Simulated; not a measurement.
**C$_{5}$H$_{2}$AlClF$_{6}$O$_{3}$: molecular dynamics (part 1 of 3)**

System: C$_{5}$H$_{2}$AlClF$_{6}$O$_{3}$.
Method: UKS BLYP/6-31G*.

The geometry comes from this level: PBE0-D4/def2-TZVP. Figures and captions count atoms from 1; the log counts them from 0 in places.

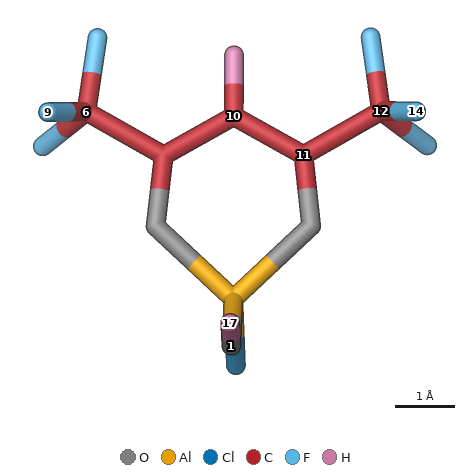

Fig. 1: The starting structure (stick view, seen at a tilt; atoms are numbered from 1 in the order of the input). Sticks mark near contacts. Bond lengths as drawn: Al–Cl 2.09 Å, Al–O 1.68 to 1.83 Å, C–C 1.39 to 1.53 Å, C–F 1.33 Å, C–H 1.08 Å, C–O 1.26 Å and H–O 0.95 Å.

### Input file
```yaml
crystal:
  periodic: [false, false, false]
  atoms:
    - {symbol: O, position_ang: [0.162118, -0.389336, 3.459370]}
    - {symbol: Al, position_ang: [-0.620733, 0.245644, 2.114353]}
    - {symbol: Cl, position_ang: [-2.349272, 1.383671, 2.409842]}
    - {symbol: O, position_ang: [0.500925, 1.193785, 1.015279]}
    - {symbol: C, position_ang: [0.664893, 1.019587, -0.221665]}
    - {symbol: C, position_ang: [1.597491, 2.051193, -0.871079]}
    - {symbol: F, position_ang: [1.134957, 3.276000, -0.659308]}
    - {symbol: F, position_ang: [1.705547, 1.861770, -2.183615]}
    - {symbol: F, position_ang: [2.809666, 1.953488, -0.332674]}
    - {symbol: C, position_ang: [0.113235, 0.003556, -0.990390]}
    - {symbol: C, position_ang: [-0.670878, -0.967614, -0.382493]}
    - {symbol: C, position_ang: [-1.218721, -2.138332, -1.210118]}
    - {symbol: F, position_ang: [-2.539732, -2.188717, -1.103378]}
    - {symbol: F, position_ang: [-0.709700, -3.279521, -0.754789]}
    - {symbol: F, position_ang: [-0.903297, -2.023050, -2.497566]}
    - {symbol: O, position_ang: [-0.986011, -1.018505, 0.836275]}
    - {symbol: H, position_ang: [0.951958, -0.922675, 3.469943]}
    - {symbol: H, position_ang: [0.319954, -0.049945, -2.046285]}
basis:
  gaussian: {orbitals: "6-31G*"}
magnetization: {spin_polarized: true, initial_magnetization: 0}
hamiltonian: {xc: {name: BLYP}}
md: {timestep: 2 fs, n_steps: 50, ensemble: nvt_nose_hoover, temperature: 700, initial_velocities: maxwell_boltzmann, seed: 558}
```

Launched with:
```bash
dft run in.yaml --threads 10 --pin off --events-out ev --progress --plain --max-ram 110592MiB --backend cuda --devices 0, --max-vram 75GiB
```

### The program's output
```
Functional definition: BLYP
  name "BLYP"
  cite "Becke, Phys. Rev. A 38, 3098 (1988) doi:10.1103/PhysRevA.38.3098"
  cite "Lee, Yang & Parr, Phys. Rev. B 37, 785 (1988) doi:10.1103/PhysRevB.37.785"
  parameter beta = 0.0042
  parameter a = 0.04918
  parameter b = 0.132
  parameter c = 0.2533
  parameter d = 0.349
  exchange = b88_x(beta = beta)
  correlation = lyp_c(a = a, b = b, c = c, d = d)
2491 factors; their error is unknown
mean field evaluation 1: about -46760.6732 eV, gradient 7.5e1 eV
mean field evaluation 2: about -46646.5018 eV, gradient 1.6e2 eV
mean field evaluation 4: about -46779.0577 eV, gradient 7.6e0 eV
mean field evaluation 8: about -46779.3403 eV, gradient 3.5e-1 eV
mean field evaluation 16: about -46779.1650 eV, gradient 1.8e-3 eV
mean field -46779.16496933 eV, -1719.1026045661 hartree, gradient 3.9e-5 eV, S^2 0.000000; 0 other end points of the search recorded, 0 dependent functions left out
the calculation of the forces begins
reference -46779.16536526 eV, -1719.1026191163 hartree; 70, 70 occupied and 182, 182 virtual orbitals, 2491 factors
md step     0: t =     0.00 fs  T =   700.0 K  F+E_penalty+E_count = -46779.16496933 eV  E_kin = 1.447712 eV  conserved = -46777.71725734 eV  (36 SCF iters)
these checks for a lower state are left out or cut short: starts, cluster_reference, orbital_swaps, neighbouring_geometries, increment
2491 factors; their error is unknown
mean field -46779.05117386 eV, -1719.0984226595 hartree, gradient 1.1e-5 eV, S^2 0.000000; 0 other end points of the search recorded, 0 dependent functions left out
the calculation of the forces begins
reference -46779.05156974 eV, -1719.0984372079 hartree; 70, 70 occupied and 182, 182 virtual orbitals, 2491 factors
md step     1: t =     2.00 fs  T =   648.7 K  F+E_penalty+E_count = -46779.05117386 eV  E_kin = 1.341563 eV  conserved = -46777.70962111 eV  (37 SCF iters)
[... from here on the SCF iterations and repeated set-up lines of each step are left out, up to the last step ...]
md step     2: t =     4.00 fs  T =   514.8 K  F+E_penalty+E_count = -46778.75340435 eV  E_kin = 1.064633 eV  conserved = -46777.68887033 eV  (36 SCF iters)
md step     3: t =     6.00 fs  T =   417.0 K  F+E_penalty+E_count = -46778.54573054 eV  E_kin = 0.862445 eV  conserved = -46777.68365209 eV  (36 SCF iters)
md step     4: t =     8.00 fs  T =   396.6 K  F+E_penalty+E_count = -46778.51175295 eV  E_kin = 0.820195 eV  conserved = -46777.69242488 eV  (37 SCF iters)
md step     5: t =    10.00 fs  T =   407.5 K  F+E_penalty+E_count = -46778.54147697 eV  E_kin = 0.842711 eV  conserved = -46777.70041657 eV  (38 SCF iters)
md step     6: t =    12.00 fs  T =   397.3 K  F+E_penalty+E_count = -46778.51626656 eV  E_kin = 0.821607 eV  conserved = -46777.69737444 eV  (38 SCF iters)
md step     7: t =    14.00 fs  T =   362.5 K  F+E_penalty+E_count = -46778.43975909 eV  E_kin = 0.749685 eV  conserved = -46777.69406904 eV  (38 SCF iters)
md step     8: t =    16.00 fs  T =   328.4 K  F+E_penalty+E_count = -46778.36302479 eV  E_kin = 0.679210 eV  conserved = -46777.68925234 eV  (37 SCF iters)
md step     9: t =    18.00 fs  T =   329.4 K  F+E_penalty+E_count = -46778.36348485 eV  E_kin = 0.681224 eV  conserved = -46777.68936527 eV  (36 SCF iters)
md step    10: t =    20.00 fs  T =   374.6 K  F+E_penalty+E_count = -46778.45652052 eV  E_kin = 0.774831 eV  conserved = -46777.69089345 eV  (36 SCF iters)
md step    11: t =    22.00 fs  T =   438.5 K  F+E_penalty+E_count = -46778.59413969 eV  E_kin = 0.906856 eV  conserved = -46777.69923199 eV  (36 SCF iters)
md step    12: t =    24.00 fs  T =   472.9 K  F+E_penalty+E_count = -46778.66347481 eV  E_kin = 0.977941 eV  conserved = -46777.70085383 eV  (36 SCF iters)
md step    13: t =    26.00 fs  T =   467.2 K  F+E_penalty+E_count = -46778.64451130 eV  E_kin = 0.966344 eV  conserved = -46777.69723552 eV  (36 SCF iters)
md step    14: t =    28.00 fs  T =   448.8 K  F+E_penalty+E_count = -46778.59682337 eV  E_kin = 0.928207 eV  conserved = -46777.69160711 eV  (36 SCF iters)
md step    15: t =    30.00 fs  T =   445.6 K  F+E_penalty+E_count = -46778.58809985 eV  E_kin = 0.921576 eV  conserved = -46777.69362820 eV  (36 SCF iters)
md step    16: t =    32.00 fs  T =   446.4 K  F+E_penalty+E_count = -46778.59215595 eV  E_kin = 0.923187 eV  conserved = -46777.70046507 eV  (36 SCF iters)
md step    17: t =    34.00 fs  T =   424.0 K  F+E_penalty+E_count = -46778.53467505 eV  E_kin = 0.876820 eV  conserved = -46777.69392013 eV  (36 SCF iters)
md step    18: t =    36.00 fs  T =   399.8 K  F+E_penalty+E_count = -46778.47848242 eV  E_kin = 0.826896 eV  conserved = -46777.69226833 eV  (36 SCF iters)
md step    19: t =    38.00 fs  T =   399.1 K  F+E_penalty+E_count = -46778.46454284 eV  E_kin = 0.825361 eV  conserved = -46777.68464905 eV  (40 SCF iters)
md step    20: t =    40.00 fs  T =   454.3 K  F+E_penalty+E_count = -46778.58374262 eV  E_kin = 0.939506 eV  conserved = -46777.69514403 eV  (36 SCF iters)
md step    21: t =    42.00 fs  T =   522.0 K  F+E_penalty+E_count = -46778.71768014 eV  E_kin = 1.079555 eV  conserved = -46777.69557097 eV  (36 SCF iters)
md step    22: t =    44.00 fs  T =   557.8 K  F+E_penalty+E_count = -46778.79611177 eV  E_kin = 1.153720 eV  conserved = -46777.70733806 eV  (37 SCF iters)
md step    23: t =    46.00 fs  T =   516.5 K  F+E_penalty+E_count = -46778.69288317 eV  E_kin = 1.068260 eV  conserved = -46777.69726062 eV  (38 SCF iters)
md step    24: t =    48.00 fs  T =   439.8 K  F+E_penalty+E_count = -46778.52539590 eV  E_kin = 0.909507 eV  conserved = -46777.69561733 eV  (37 SCF iters)
md step    25: t =    50.00 fs  T =   367.7 K  F+E_penalty+E_count = -46778.35376847 eV  E_kin = 0.760516 eV  conserved = -46777.67924393 eV  (36 SCF iters)
md step    26: t =    52.00 fs  T =   363.4 K  F+E_penalty+E_count = -46778.34790166 eV  E_kin = 0.751582 eV  conserved = -46777.68829332 eV  (37 SCF iters)
md step    27: t =    54.00 fs  T =   416.9 K  F+E_penalty+E_count = -46778.45061707 eV  E_kin = 0.862171 eV  conserved = -46777.68714093 eV  (37 SCF iters)
md step    28: t =    56.00 fs  T =   501.6 K  F+E_penalty+E_count = -46778.63405757 eV  E_kin = 1.037427 eV  conserved = -46777.70357312 eV  (36 SCF iters)
md step    29: t =    58.00 fs  T =   538.9 K  F+E_penalty+E_count = -46778.69349638 eV  E_kin = 1.114620 eV  conserved = -46777.69544301 eV  (36 SCF iters)
md step    30: t =    60.00 fs  T =   525.3 K  F+E_penalty+E_count = -46778.66180317 eV  E_kin = 1.086365 eV  conserved = -46777.70208502 eV  (36 SCF iters)
md step    31: t =    62.00 fs  T =   472.5 K  F+E_penalty+E_count = -46778.52745236 eV  E_kin = 0.977160 eV  conserved = -46777.68662255 eV  (36 SCF iters)
md step    32: t =    64.00 fs  T =   445.3 K  F+E_penalty+E_count = -46778.46840814 eV  E_kin = 0.921020 eV  conserved = -46777.69288669 eV  (37 SCF iters)
md step    33: t =    66.00 fs  T =   437.2 K  F+E_penalty+E_count = -46778.43498101 eV  E_kin = 0.904220 eV  conserved = -46777.68534844 eV  (38 SCF iters)
md step    34: t =    68.00 fs  T =   445.5 K  F+E_penalty+E_count = -46778.45450979 eV  E_kin = 0.921438 eV  conserved = -46777.69702524 eV  (36 SCF iters)
md step    35: t =    70.00 fs  T =   444.3 K  F+E_penalty+E_count = -46778.43334200 eV  E_kin = 0.918965 eV  conserved = -46777.68803475 eV  (37 SCF iters)
md step    36: t =    72.00 fs  T =   458.8 K  F+E_penalty+E_count = -46778.45879254 eV  E_kin = 0.948848 eV  conserved = -46777.69370751 eV  (37 SCF iters)
md step    37: t =    74.00 fs  T =   473.3 K  F+E_penalty+E_count = -46778.47128158 eV  E_kin = 0.978861 eV  conserved = -46777.68685039 eV  (37 SCF iters)
md step    38: t =    76.00 fs  T =   484.1 K  F+E_penalty+E_count = -46778.49594318 eV  E_kin = 1.001293 eV  conserved = -46777.70025346 eV  (37 SCF iters)
md step    39: t =    78.00 fs  T =   454.2 K  F+E_penalty+E_count = -46778.41465957 eV  E_kin = 0.939377 eV  conserved = -46777.69202764 eV  (37 SCF iters)
md step    40: t =    80.00 fs  T =   409.5 K  F+E_penalty+E_count = -46778.31166344 eV  E_kin = 0.846849 eV  conserved = -46777.69200232 eV  (36 SCF iters)
md step    41: t =    82.00 fs  T =   372.4 K  F+E_penalty+E_count = -46778.21370282 eV  E_kin = 0.770175 eV  conserved = -46777.68036524 eV  (41 SCF iters)
md step    42: t =    84.00 fs  T =   393.2 K  F+E_penalty+E_count = -46778.25473867 eV  E_kin = 0.813235 eV  conserved = -46777.68799587 eV  (36 SCF iters)
md step    43: t =    86.00 fs  T =   456.7 K  F+E_penalty+E_count = -46778.37532058 eV  E_kin = 0.944495 eV  conserved = -46777.68822548 eV  (36 SCF iters)
md step    44: t =    88.00 fs  T =   540.4 K  F+E_penalty+E_count = -46778.54158888 eV  E_kin = 1.117725 eV  conserved = -46777.69418659 eV  (37 SCF iters)
md step    45: t =    90.00 fs  T =   606.6 K  F+E_penalty+E_count = -46778.66629989 eV  E_kin = 1.254521 eV  conserved = -46777.69698051 eV  (37 SCF iters)
md step    46: t =    92.00 fs  T =   635.2 K  F+E_penalty+E_count = -46778.70925034 eV  E_kin = 1.313702 eV  conserved = -46777.69675536 eV  (37 SCF iters)
md step    47: t =    94.00 fs  T =   628.1 K  F+E_penalty+E_count = -46778.67653283 eV  E_kin = 1.299114 eV  conserved = -46777.69473430 eV  (36 SCF iters)
md step    48: t =    96.00 fs  T =   598.6 K  F+E_penalty+E_count = -46778.59815813 eV  E_kin = 1.237922 eV  conserved = -46777.69300827 eV  (37 SCF iters)
md step    49: t =    98.00 fs  T =   558.3 K  F+E_penalty+E_count = -46778.50040000 eV  E_kin = 1.154642 eV  conserved = -46777.69294730 eV  (38 SCF iters)
these checks for a lower state are left out or cut short: starts, cluster_reference, orbital_swaps, neighbouring_geometries, increment
2491 factors; their error is unknown
mean field -46778.40497738 eV, -1719.0746753771 hartree, gradient 1.1e-5 eV, S^2 0.000000; 0 other end points of the search recorded, 0 dependent functions left out
the calculation of the forces begins
reference -46778.40538228 eV, -1719.0746902568 hartree; 70, 70 occupied and 182, 182 virtual orbitals, 2491 factors
2491 factors; their error is unknown
mean field evaluation 448: about -46778.4050 eV, gradient 3.7e-5 eV
mean field -46778.40497738 eV, -1719.0746753771 hartree, gradient 2.3e-5 eV, S^2 0.000000; 1 other end points of the search recorded, 0 dependent functions left out
the calculation of the forces begins
reference -46778.40538228 eV, -1719.0746902568 hartree; 70, 70 occupied and 182, 182 virtual orbitals, 2491 factors
md step    50: t =   100.00 fs  T =   522.2 K  F+E_penalty+E_count = -46778.40497738 eV  E_kin = 1.079943 eV  conserved = -46777.68556871 eV  (39 SCF iters)
```

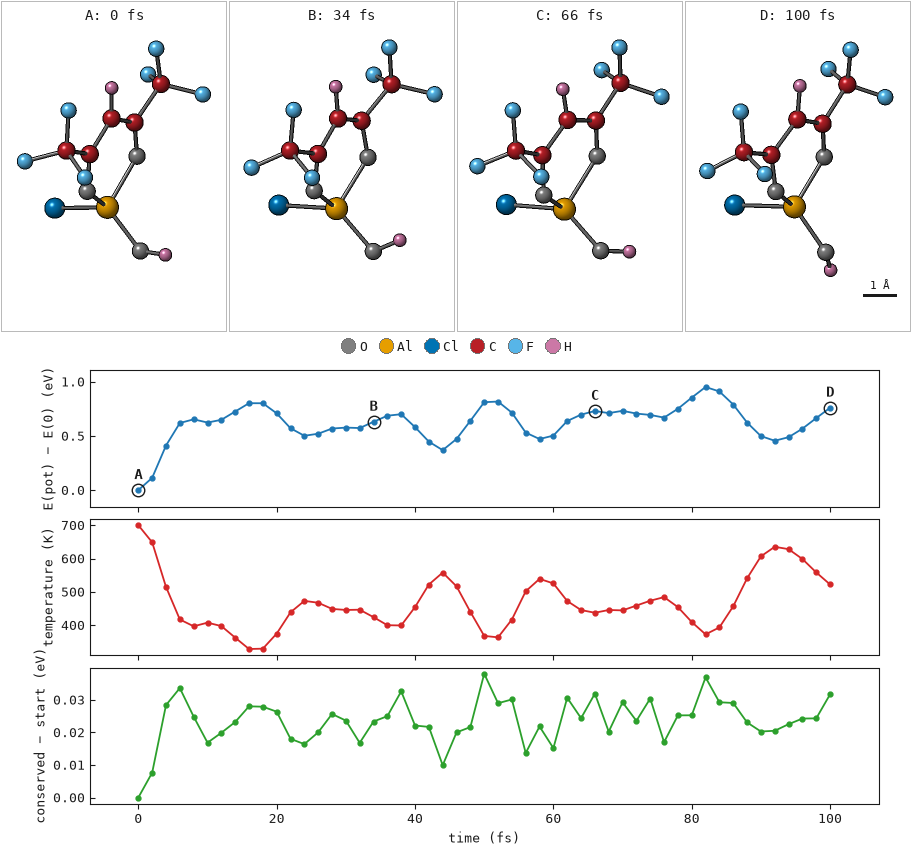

Fig. 2: Frames of the molecular dynamics (ball-and-stick, seen at a tilt) above the curves, on which the letters mark them. The trajectory kept here has 51 frames over 100 fs. The temperature starts at 700 K, ranges from 328 to 700 K and averages 483 K over the second half. The potential energy ends 0.760 eV above its first value. The conserved quantity stays within 0.038 eV. After an unweighted best fit of the last frame on the first, the root-mean-square displacement is 0.39 Å, and H17 has moved furthest (1.24 Å).

```
Total energy: -46778.40538228 eV, -1719.0746902568 hartree
Atom 0 at     0.117515    -0.474433     3.526318 Å, force     1.007417     0.069741    -0.795652 eV/Å
Atom 1 at    -0.524274     0.151674     2.080611 Å, force    -1.531464     0.425301     1.211677 eV/Å
Atom 2 at    -2.241724     1.508246     2.245489 Å, force     0.348212    -0.327852    -0.070192 eV/Å
Atom 3 at     0.602576     1.054958     1.011616 Å, force     0.603021     1.251628     2.506333 eV/Å
Atom 4 at     0.681205     1.087121    -0.231700 Å, force    -0.978689    -3.217958    -2.248701 eV/Å
Atom 5 at     1.477531     2.210392    -0.832909 Å, force     2.745488    -2.167610    -0.313801 eV/Å
Atom 6 at     1.194923     3.365759    -0.393467 Å, force    -2.010236     3.609558     1.223658 eV/Å
Atom 7 at     1.454764     2.154607    -2.150426 Å, force    -0.653838     0.048857    -2.074747 eV/Å
Atom 8 at     2.810635     2.053789    -0.493332 Å, force     0.419710    -0.885042     0.348320 eV/Å
Atom 9 at     0.144787    -0.055653    -0.967266 Å, force     0.493233     0.846627    -0.811461 eV/Å
Atom 10 at    -0.572561    -1.080280    -0.358401 Å, force    -0.914559     0.658323    -0.122354 eV/Å
Atom 11 at    -1.193391    -2.223695    -1.193634 Å, force    -2.024693     1.873826    -0.691655 eV/Å
Atom 12 at    -2.585086    -2.126929    -1.288767 Å, force     0.431739     0.817467     0.213080 eV/Å
Atom 13 at    -0.980787    -3.321011    -0.585234 Å, force     1.095894    -3.605218     1.935793 eV/Å
Atom 14 at    -0.763638    -2.321736    -2.450592 Å, force     0.910602     0.383961    -1.259253 eV/Å
Atom 15 at    -0.956775    -1.132666     0.869882 Å, force     0.089493    -0.504385     0.328518 eV/Å
Atom 16 at    -0.352378    -0.712214     4.320477 Å, force    -0.564688    -0.126742     0.708847 eV/Å
Atom 17 at     0.186350    -0.251165    -2.040620 Å, force     0.533360     0.849517    -0.088411 eV/Å
Dipole moment:     0.367435    -0.236175    -0.469379 e Å
```

### Trajectory as extended XYZ (Å, eV, eV/Å), 26 of the 51 frames kept, from step=0 to step=50
```
18
Properties=species:S:1:pos:R:3:forces:R:3 step=0 time_fs=0.0 energy=-46779.16497 temperature=700.0
O     0.1621   -0.3893    3.4594   -0.4009   0.2064   0.7995
Al   -0.6207    0.2456    2.1144   -0.1123   0.0791  -0.0456
Cl   -2.3493    1.3837    2.4098   -0.5031   0.3274   0.1342
O     0.5009    1.1938    1.0153    0.0490   0.5663   1.6189
C     0.6649    1.0196   -0.2217    0.4471   0.1997  -1.3407
C     1.5975    2.0512   -0.8711   -0.5260  -0.6035   0.3351
F     1.1350    3.2760   -0.6593   -0.5868   1.4178   0.2914
F     1.7055    1.8618   -2.1836    0.0962  -0.2684  -1.5772
F     2.8097    1.9535   -0.3327    1.3911  -0.1468   0.6711
C     0.1132    0.0036   -0.9904    0.0541  -0.0046  -0.3906
C    -0.6709   -0.9676   -0.3825    0.0879  -0.3389  -1.3835
C    -1.2187   -2.1383   -1.2101    0.3307   0.6722   0.4381
F    -2.5397   -2.1887   -1.1034   -1.5525  -0.0165   0.1731
F    -0.7097   -3.2795   -0.7548    0.6123  -1.3021   0.5792
F    -0.9033   -2.0231   -2.4976    0.4039   0.1846  -1.5400
O    -0.9860   -1.0185    0.8363   -0.6245  -0.4350   1.5377
H     0.9520   -0.9227    3.4699    0.7767  -0.5230  -0.0080
H     0.3200   -0.0499   -2.0463    0.0570  -0.0147  -0.2926
```

Timing: the run behind this (18 atoms in its input) took 49 s of wall time on one NVIDIA H100 GPU, with 10 threads of AMD EPYC 7R13. The host was shared, so the time is rough. The program was a development build.
